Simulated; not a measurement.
# Be3ZnO: from a guess to a relaxed structure, part 3 of 3

Aim: relax a trial structure of Be3ZnO and see where it ends.

DFT PBE, scalar-relativistic, plane waves, PAW.

**6. Relaxation on the finer mesh**

The end of the coarse run is made exact in the group found at a tolerance of 0.06 Å and reduced to its primitive cell.

The input, input.yaml:

```yaml
crystal:
  lattice:
    - [3.5768700533, 0.0, 0.0]
    - [0.0, 3.5768700533, 0.0]
    - [0.0, 0.0, 3.5768700533]
  atoms:
    - { symbol: Be, position: [0.0, 0.5, 0.5] }
    - { symbol: Be, position: [0.5, 0.5, 0.0] }
    - { symbol: Be, position: [0.5, 0.0, 0.5] }
    - { symbol: Zn, position: [0.0, 0.0, 0.0] }
    - { symbol: O, position: [0.5, 0.5, 0.5] }
basis:
  ecutwfc: 420
kpoints:
  mp_grid: { grid: [10, 10, 10] }
hamiltonian:
  xc: pbe
scf:
  occupations: { method: gaussian, width: 0.1 }
output:
  forces: true
  stress: true
  eigenvalues: true
  write_density: true
  write_potential: true
  elf: true
  volumetric_format: npy
relax:
  adjacent_minimum: "off"
  f_tol: 0.01
  max_steps: 80
  cell: { stress_tol: 0.05 }
```

The run is started by

```console
> dft run input.yaml --threads 1 --pin off --max-ram 2560MiB --backend cpu --events-out ev --progress --plain --runs-dir out
```

Log:

```text
Warning: RAYON_NUM_THREADS=1 ignored (pool sized by the plan → 1); use --threads N
Engine: dft, x86_64-unknown-linux-gnu
Pseudopotentials: kind: paw
Pseudopotential: Be, paw, valence charge 2, recommended cutoff 420 eV (normal), Be.paw
Pseudopotential: Zn, paw, valence charge 12, recommended cutoff 420 eV (normal), Zn.paw
Pseudopotential: O, paw, valence charge 6, recommended cutoff 420 eV (normal), O.paw
Functional definition: PBE
  parameter kappa = 0.804
  parameter beta = 0.06672455060314922
  exchange = pbe_x(kappa = kappa, mu = beta*pi^2/3)
  correlation = pbe_c(beta = beta)
Crystal: 5 atoms, lattice volume = 45.762 Å³
Basis set: ecut = 420 eV, 895 PW (Γ), exchange–correlation on 48×48×48 points (8 copies of the dense FFT grid, shifted against one another)
Bands: 17, of which v1, the nominal top of the filled ones, is band 12 counted from 1 (11 counted from 0)
Symmetry: 48 space group operations
Space group: Pm-3m (ITA 221), of the structure as read, at distance tolerance 3.6e-5 Å
k-points: 56 of 1000
Non-local potential: Be, projectors of the file, l = 0: 2, l = 1: 2, l = 2: 1
Non-local potential: Zn, projectors of the file, l = 0: 2, l = 1: 2, l = 2: 3, l = 3: 1
Non-local potential: O, projectors of the file, l = 0: 2, l = 1: 2, l = 2: 1
PAW form: soft (Blöchl's): semilocal exchange-correlation on the pseudo side does not see the compensation charge
PAW one-centre angular grid: Be, 110 points (default); XC on 64 Gauss nodes
PAW one-centre angular grid: Zn, 590 points (default); XC on 64 Gauss nodes
PAW one-centre angular grid: O, 110 points (default); XC on 64 Gauss nodes
Initial density: superposition of atomic densities (neutral atoms: chi_scale 0, normalization atom), corrected by the library's trained network
Initial wavefunctions: pseudopotential atomic-orbital guess
Functional: x = pbe(κ = 0.804, μ = 0.2195149727645171), c = pbe(β = 0.06672455060314922)
SCF iter   1: F=—  HF=-4163.865154 eV  |F-HF|=—  |Δ(HF+E_count)|=         —  Δρ=3.67e-3  dr2=6.87e-3  ethr=1.77e-3  ⟨swp⟩=5.2  Hψ=5066  notcnv=0
preconditioner: auto → none  [metal: Δε(μ)=0.074 eV  Ē_g=12.009 eV  σ=0.100 eV  W_gap=0.38  n_scr=6 (ndim 8)  ℏωp=26.9 eV  f_vac=0.000  D(μ)=1.32/eV (n_scr^D=6)  sad-step TF]
SCF iter   2: F=—  HF=-4163.864291 eV  |F-HF|=—  |Δ(HF+E_count)|=   8.64e-4  Δρ=2.18e-3  dr2=2.84e-3  ethr=2.86e-5  ⟨swp⟩=1.0  Hψ=1403  notcnv=0
SCF iter   3: F=—  HF=-4163.863604 eV  |F-HF|=—  |Δ(HF+E_count)|=   6.86e-4  Δρ=2.14e-4  dr2=1.82e-5  ethr=1.18e-5  ⟨swp⟩=2.1  Hψ=1412  notcnv=0
SCF iter   4: F=—  HF=-4163.863970 eV  |F-HF|=—  |Δ(HF+E_count)|=   3.66e-4  Δρ=8.89e-5  dr2=2.27e-6  ethr=7.57e-8  ⟨swp⟩=2.1  Hψ=1503  notcnv=0
SCF iter   5: F=—  HF=-4163.863970 eV  |F-HF|=—  |Δ(HF+E_count)|=   1.85e-7  Δρ=5.93e-5  dr2=9.29e-7  ethr=9.47e-9  ⟨swp⟩=2.0  Hψ=1438  notcnv=0
SCF iter   6: F=—  HF=-4163.863969 eV  |F-HF|=—  |Δ(HF+E_count)|=   4.45e-7  Δρ=1.90e-5  dr2=1.05e-7  ethr=3.87e-9  ⟨swp⟩=2.0  Hψ=1191  notcnv=0
SCF iter   7: F=-4163.863969 eV  HF=-4163.863969 eV  |F-HF|=7.39e-9  |Δ(HF+E_count)|=   4.45e-8  Δρ=3.93e-6  dr2=4.28e-9  ethr=4.17e-10  ⟨swp⟩=8.9  Hψ=5469  notcnv=0
SCF 1 converged in 7 iterations: F = -4163.863969 eV  dr2 = 4.28e-9
relax step   1: F+E_penalty+E_count = -4163.86396939 eV  Δ(F+E_penalty+E_count) = +0.000e0 eV  max|allowed force component| = 1.018e-29 eV/Å  Δτ_max = 0.0000 Å  P = +0.114 GPa  Ω = 45.762 Å³  (7 SCF iters, dr2 threshold 1.00e-7 eV, accepted)
Crystal: 5 atoms, lattice volume = 45.785 Å³
Initial density: handed on by an earlier stage of this run
Initial wavefunctions: those handed on with the density
iter 1 solved again at ethr=1.39e-9 eV; its pass at ethr=3.10e-3 eV (dr2=3.34e-7 eV) is discarded
SCF iter   1: F=—  HF=-4163.863564 eV  |F-HF|=—  |Δ(HF+E_count)|=         —  Δρ=3.98e-5  dr2=4.39e-7  ethr=1.39e-9  ⟨swp⟩=2.0  Hψ=5538  notcnv=0
preconditioner: auto → none  [metal: Δε(μ)=0.054 eV  Ē_g=12.034 eV  σ=0.100 eV  W_gap=0.28  n_scr=6 (ndim 8)  ℏωp=26.9 eV  f_vac=0.000  D(μ)=1.34/eV (n_scr^D=6)]
SCF iter   2: F=—  HF=-4163.863937 eV  |F-HF|=—  |Δ(HF+E_count)|=   3.73e-4  Δρ=1.83e-5  dr2=8.45e-8  ethr=1.39e-9  ⟨swp⟩=2.0  Hψ=1628  notcnv=0
iter 3 did not close the SCF: its close was put off for the readings that it lacked (scf_convergence_deferred on its scf_iter line)
SCF iter   3: F=-4163.863937 eV  HF=-4163.863937 eV  |F-HF|=5.89e-9  |Δ(HF+E_count)|=   3.23e-8  Δρ=6.96e-6  dr2=1.24e-8  ethr=3.52e-10  ⟨swp⟩=2.1  Hψ=1539  notcnv=0
iter 4 did not close the SCF: its close was put off for the readings that it lacked (scf_convergence_deferred on its scf_iter line)
SCF iter   4: F=-4163.863937 eV  HF=-4163.863937 eV  |F-HF|=8.94e-10  |Δ(HF+E_count)|=   2.26e-9  Δρ=1.52e-6  dr2=6.54e-10  ethr=5.18e-11  ⟨swp⟩=2.2  Hψ=1572  notcnv=0
iter 5 did not close the SCF: its close was put off for the readings that it lacked (scf_convergence_deferred on its scf_iter line)
SCF iter   5: F=-4163.863937 eV  HF=-4163.863937 eV  |F-HF|=4.91e-11  |Δ(HF+E_count)|=  3.42e-10  Δρ=6.91e-7  dr2=1.10e-10  ethr=2.73e-12  ⟨swp⟩=2.1  Hψ=1386  notcnv=0
SCF iter   6: F=-4163.863937 eV  HF=-4163.863937 eV  |F-HF|=9.09e-13  |Δ(HF+E_count)|=  7.28e-12  Δρ=2.25e-7  dr2=1.01e-11  ethr=1.00e-12  ⟨swp⟩=4.1  Hψ=4039  notcnv=0
SCF 2 converged in 6 iterations: F = -4163.863937 eV  dr2 = 1.01e-11
relax step   2: F+E_penalty+E_count = -4163.86393708 eV  Δ(F+E_penalty+E_count) = +3.231e-5 eV  max|allowed force component| = 3.484e-31 eV/Å  Δτ_max = 0.0000 Å  P = +0.050 GPa  Ω = 45.785 Å³  energy of the carried Pulay correction = -4.405e-5 eV  (6 SCF iters, accepted)
Crystal: 5 atoms, lattice volume = 45.803 Å³
iter 1 solved again at ethr=1.08e-9 eV; its pass at ethr=3.10e-3 eV (dr2=2.60e-7 eV) is discarded
SCF iter   1: F=—  HF=-4163.863530 eV  |F-HF|=—  |Δ(HF+E_count)|=         —  Δρ=3.51e-5  dr2=3.34e-7  ethr=1.08e-9  ⟨swp⟩=2.0  Hψ=5531  notcnv=0
preconditioner: auto → none  [metal: Δε(μ)=0.055 eV  Ē_g=12.031 eV  σ=0.100 eV  W_gap=0.28  n_scr=6 (ndim 8)  ℏωp=26.9 eV  f_vac=0.000  D(μ)=1.34/eV (n_scr^D=6)]
SCF iter   2: F=—  HF=-4163.863905 eV  |F-HF|=—  |Δ(HF+E_count)|=   3.75e-4  Δρ=1.74e-5  dr2=7.72e-8  ethr=1.08e-9  ⟨swp⟩=2.0  Hψ=1628  notcnv=0
SCF iter   3: F=—  HF=-4163.863905 eV  |F-HF|=—  |Δ(HF+E_count)|=   2.48e-8  Δρ=7.02e-6  dr2=1.25e-8  ethr=3.22e-10  ⟨swp⟩=2.2  Hψ=1472  notcnv=0
iter 4 did not close the SCF: its close was put off for the readings that it lacked (scf_convergence_deferred on its scf_iter line)
SCF iter   4: F=-4163.863905 eV  HF=-4163.863905 eV  |F-HF|=2.36e-9  |Δ(HF+E_count)|=   1.40e-9  Δρ=3.02e-6  dr2=2.47e-9  ethr=5.21e-11  ⟨swp⟩=2.0  Hψ=1584  notcnv=0
iter 5 did not close the SCF: its close was put off for the readings that it lacked (scf_convergence_deferred on its scf_iter line)
SCF iter   5: F=-4163.863905 eV  HF=-4163.863905 eV  |F-HF|=6.09e-11  |Δ(HF+E_count)|=  6.31e-10  Δρ=6.24e-7  dr2=8.25e-11  ethr=1.03e-11  ⟨swp⟩=2.2  Hψ=1535  notcnv=0
SCF iter   6: F=-4163.863905 eV  HF=-4163.863905 eV  |F-HF|=9.09e-13  |Δ(HF+E_count)|=  1.27e-11  Δρ=9.57e-8  dr2=1.40e-12  ethr=1.00e-12  ⟨swp⟩=3.9  Hψ=4162  notcnv=0
SCF 3 converged in 6 iterations: F = -4163.863905 eV  dr2 = 1.40e-12
relax step   3: F+E_penalty+E_count = -4163.86390533 eV  Δ(F+E_penalty+E_count) = +3.174e-5 eV  max|allowed force component| = 8.927e-30 eV/Å  Δτ_max = 0.0000 Å  P = -0.000 GPa  Ω = 45.803 Å³  energy of the carried Pulay correction = -7.859e-5 eV  (6 SCF iters, accepted)
Initial wavefunctions: pseudopotential atomic-orbital guess (no wavefunctions were taken with the density)
iter 1 solved again at ethr=2.48e-8 eV; its pass at ethr=3.10e-3 eV (dr2=5.96e-6 eV) is discarded
SCF iter   1: F=—  HF=-4163.863614 eV  |F-HF|=—  |Δ(HF+E_count)|=         —  Δρ=2.20e-5  dr2=1.16e-7  ethr=2.48e-8  ⟨swp⟩=3.0  Hψ=7537  notcnv=0
preconditioner: auto → none  [metal: Δε(μ)=0.054 eV  Ē_g=12.031 eV  σ=0.100 eV  W_gap=0.28  n_scr=6 (ndim 8)  ℏωp=26.9 eV  f_vac=0.000  D(μ)=1.34/eV (n_scr^D=6)]
SCF iter   2: F=—  HF=-4163.863988 eV  |F-HF|=—  |Δ(HF+E_count)|=   3.74e-4  Δρ=1.46e-5  dr2=6.34e-8  ethr=4.82e-10  ⟨swp⟩=2.1  Hψ=1628  notcnv=0
SCF iter   3: F=—  HF=-4163.863988 eV  |F-HF|=—  |Δ(HF+E_count)|=   5.92e-9  Δρ=7.95e-6  dr2=1.75e-8  ethr=2.64e-10  ⟨swp⟩=1.0  Hψ=953  notcnv=0
SCF iter   4: F=—  HF=-4163.863988 eV  |F-HF|=—  |Δ(HF+E_count)|=  6.94e-10  Δρ=7.65e-7  dr2=8.38e-11  ethr=7.28e-11  ⟨swp⟩=2.1  Hψ=1551  notcnv=0
iter 5 did not close the SCF: its close was put off for the readings that it lacked (scf_convergence_deferred on its scf_iter line)
SCF iter   5: F=-4163.863988 eV  HF=-4163.863988 eV  |F-HF|=5.46e-12  |Δ(HF+E_count)|=  8.46e-11  Δρ=1.27e-7  dr2=4.44e-12  ethr=1.00e-12  ⟨swp⟩=2.0  Hψ=1483  notcnv=0
SCF iter   6: F=-4163.863988 eV  HF=-4163.863988 eV  |F-HF|=1.82e-12  |Δ(HF+E_count)|=  9.09e-13  Δρ=9.26e-8  dr2=2.36e-12  ethr=1.00e-12  ⟨swp⟩=3.6  Hψ=3529  notcnv=0
SCF 4 converged in 6 iterations: F = -4163.863988 eV  dr2 = 2.36e-12
relax step   4: F+E_penalty+E_count = -4163.86398812 eV  Δ(F+E_penalty+E_count) = -8.279e-5 eV  max|allowed force component| = 5.160e-30 eV/Å  Δτ_max = 0.0000 Å  P = +0.003 GPa  Ω = 45.803 Å³  stress off target by 2.67e-3 GPa  SCF on the basis re-selected at this cell (its energy is not comparable with the rows above)  (6 SCF iters)
basis re-selected at this cell: Δ(F+E_penalty+E_count) = -8.279e-5 eV, ΔP = +0.003 GPa vs the last step (what re-selecting the basis moved, of the pressure what is left beyond the Pulay correction that the steps carried, after the strain that the cell walked since its last selection, with what the two solves' SCF thresholds leave and, on support functions, any second-order correction that the steps lacked; it is no measure of the basis error at this ecutwfc). This SCF's stress stands 2.67e-3 GPa from its target on what of the cell is left free (relax.cell.stress_tol is 5.00e-2 GPa) and its largest allowed force component is 5.16e-30 eV/Å (relax.f_tol is 1.00e-2 eV/Å): within both
SCF converged after 6 iterations
Free energy (F): -4163.863988 eV
Harris-Foulkes:  -4163.863988 eV  (|F-HF|=1.82e-12)
Internal energy: -4163.857283 eV  (E = F + TS)
E sigma→0 (E₀):  -4163.860636 eV
Entropy (-TS):   -0.006705 eV (-1.341 meV/atom)
Fermi energy:    10.412789 eV
--- Per-component energies (eV) ---
  E_band       = 47.800873
  E_kinetic    = 368.955751
  E_local      = -2108.412765  (includes V_loc(G=0)·N_el)
  E_nonlocal   = 664.857952
  E_hartree    = 877.732159
  E_xc         = -271.586754
  E_vxc        = -210.428987  (∫ρ·V_xc dr)
  E_paw        = -2155.986707  (= ΣΔE_a)
  E_vpaw       = -422.637501  (= ΣTr[D̂ρ^β])
  E_aug_tail   = 0.002159  (compensation charges beyond the density's cutoff)
  E_ewald      = -1539.419079
  E_smearing   = -0.006705  (= −TS)
  E_closure    = 0.000000  (closes the sum)
  Σ components = -4163.863988   (vs F -4163.863988, Δ=0.00e0)
--- Forces (eV/Å), atoms counted from 1 ---
  atom   1  Be     0.00000000    -0.00000000    -0.00000000
  atom   2  Be    -0.00000000     0.00000000     0.00000000
  atom   3  Be     0.00000000     0.00000000     0.00000000
  atom   4  Zn    -0.00000000    -0.00000000    -0.00000000
  atom   5  O      0.00000000    -0.00000000     0.00000000
  max |Σ_I F_I| component: 5.75e-30 eV/Å
--- Stress (GPa, compression-positive) ---
        0.002672      -0.000000       0.000000
       -0.000000       0.002672      -0.000000
        0.000000      -0.000000       0.002672
  P = ⅓ Tr σ = 0.0027 GPa (0.027 kbar)
--- Band table (eV; the first three rows and the last of 56) ---
  k-point 0: bands = ["-12.0469", "1.3027", "1.3027", "1.3027", "1.6743", "2.1644", "2.1644", "2.4107", "2.4107", "2.4107", "11.4665", "11.4665", "11.4665", "12.3911", "12.3911", "16.2750", "16.2750"]
  k-point 1: bands = ["-12.0438", "0.7727", "1.3052", "1.3052", "2.1499", "2.1645", "2.3421", "2.4118", "2.4351", "2.4351", "10.5661", "11.4394", "11.4394", "12.4241", "13.2625", "15.9867", "15.9867"]
  k-point 2: bands = ["-12.0358", "0.2063", "1.3103", "1.3103", "2.1649", "2.2730", "2.4147", "2.5032", "2.5032", "3.1446", "9.3379", "11.3358", "11.3358", "12.5189", "14.4304", "15.4548", "15.4548"]
  k-point 55: bands = ["-12.0299", "1.0312", "1.0312", "1.0312", "2.5489", "2.5489", "2.9611", "2.9611", "2.9611", "5.7286", "5.7286", "5.7286", "8.0604", "14.5036", "14.5036", "14.5036", "15.7841"]
--- Relaxed structure (3 steps of the walk, 3 accepted, 1 SCFs on fresh bases) ---
  F+E_penalty+E_count = -4163.86398812 eV   max|allowed force component| = 5.160e-30 eV/Å   (the final SCF, on the basis selected at the relaxed cell)
  cell:  # Å, volume = 45.8034 Å³
    - [3.5779347354841557, 2.5462774964611842e-34, -4.012354050806741e-36]
    - [2.5462774964611842e-34, 3.5779347354841557, 1.0030885127016853e-36]
    - [-4.012354050806741e-36, 1.0030885127016853e-36, 3.5779347354841557]
  atoms:
    - { symbol: Be, position: [-5.258203195657032e-39, 0.5, 0.5] }
    - { symbol: Be, position: [0.5, 0.5, -3.3959229091963845e-39] }
    - { symbol: Be, position: [0.5, -9.420947427678634e-39, 0.5] }
    - { symbol: Zn, position: [-1.8403711245651922e-38, -5.5868409149836003e-39, 1.5336426054366882e-39] }
    - { symbol: O, position: [0.5, 0.5, 0.5] }
```

Wall time 12 s (1 thread of Intel Xeon at 2.70GHz, shared host); peak memory 0.38 GiB.

Step by step:

| step | E - E(step 1) (eV/cell) | largest force component (eV/Å) | pressure (GPa) | volume (Å³) |
| --- | --- | --- | --- | --- |
| 1 | 0.0000 | 0.0000 | 0.11 | 45.76 |
| 2 | 0.0000 | 0.0000 | 0.05 | 45.79 |
| 3 | 0.0001 | 0.0000 | 0.00 | 45.80 |
| 4 | 0.0000 | 0.0000 | 0.00 | 45.80 |

Step 1 is the start. Step 4 repeats the geometry before it on a plane-wave basis chosen anew for that cell, so its energy need not be comparable with the rows above.

|  | before | after | change |
| --- | --- | --- | --- |
| a (Å) | 3.577 | 3.578 | 0.0 % |
| b (Å) | 3.577 | 3.578 | 0.0 % |
| c (Å) | 3.577 | 3.578 | 0.0 % |
| volume (Å³/atom) | 9.15 | 9.16 | +0.1 % |
| shortest distance (Å) | 1.788 | 1.789 | 0.0 % |
| space group (0.01 Å) | Pm-3m | Pm-3m | same |

The run keeps the 48 symmetry operations of the start, so it could not have lowered the symmetry.

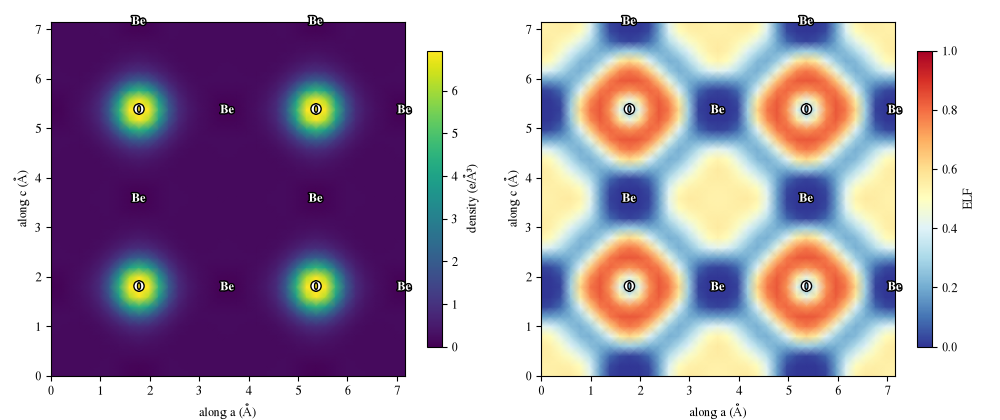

Density (left) and ELF (right) in a lattice plane of the grid's cell (edges 3.58 and 3.58 Å, at 0.500 of the third edge), which holds Be and O. Only atoms in the plane are labelled; the density scale stops at 6.94 e/Å³. Both are smooth fields of the valence electrons: close to the nuclei they are not physical.

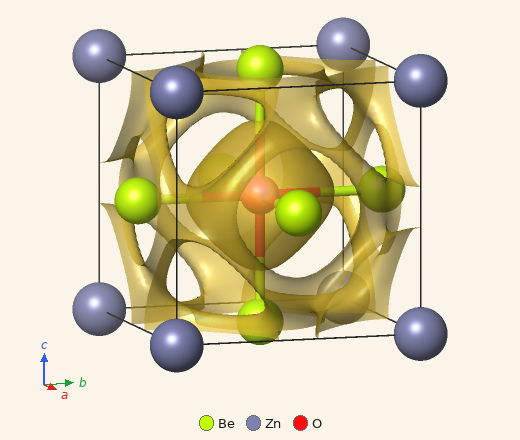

Surface of ELF = 0.50, drawn in one cell.

Maxima of ELF outside the ion cores: 0.83 in the shell around O, 0.6 Å from O; 0.56 beside Be, off the lines to its neighbours, 1.2 Å from Be; 0.55 on the Be–Zn line, 1.0 Å from Be.

**7. Outcome**

The summary covers parts 1 to 3. Changes of volume or cell count from the first structure of part 1.

| quantity | value |
| --- | --- |
| symmetry at the end (tolerance 0.05 Å) | space group Pm-3m (No. 221) |
| conventional cell | a = 3.578 Å, b = 3.578 Å, c = 3.578 Å, α = 90.00°, β = 90.00°, γ = 90.00° |
| volume | 9.16 Å³/atom |
| energy over the elements (uncorrected; H, N, O, F and Cl as molecules) | -0.31 eV/atom |
| gap on the mesh | none (metal) |

**Reading.** The space group Pm-3m (No. 221) is kept, and the volume per atom grows by 5.7 % from the first guess. A negative formation energy is needed for stability but isn't enough; other structures and compounds were not set against it here. No finished test with a distortion of lower symmetry is shown, so the end may be a saddle point. A spin-polarised run here lost its starting moments, which speaks against magnetism, though one start doesn't rule it out. Other magnetic orders were not searched.
